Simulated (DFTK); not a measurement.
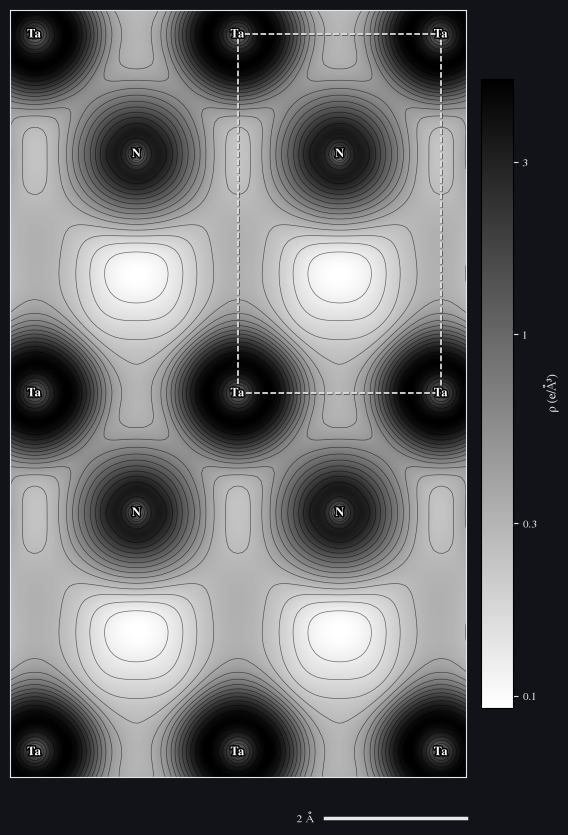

Figure. TaN. Valence electron density on the (110) plane of the conventional cell.

Space group P-6m2.

These are results of DFTK, DFTK Kohn-Sham DFT of a periodic cell, PBEsol, DFT+U, dojo.nc.sr.PBEsol.v0_4_1.standard.upf, not measurements.

The density is the valence pseudo-density of a pseudopotential calculation; it isn't the true density close to the nuclei.

Interpret the plot.

Answer. The section cuts through Ta and N sites.
Ta–N (2.23 Å): ρ is about 0.54 e/Å³ halfway.
Ta–Ta (2.88 Å): ρ at the midpoint is about 0.3 e/Å³.
Between the atoms the lowest density in this plane is 0.09 e/Å³.

Cost: the DFTK run behind this (2 atoms in its input) took 15 min (wall time) on one thread of Intel Xeon Platinum 8375C (Ice Lake). Command: `julia --threads=1 run.jl`. The host was shared, so the time is rough.
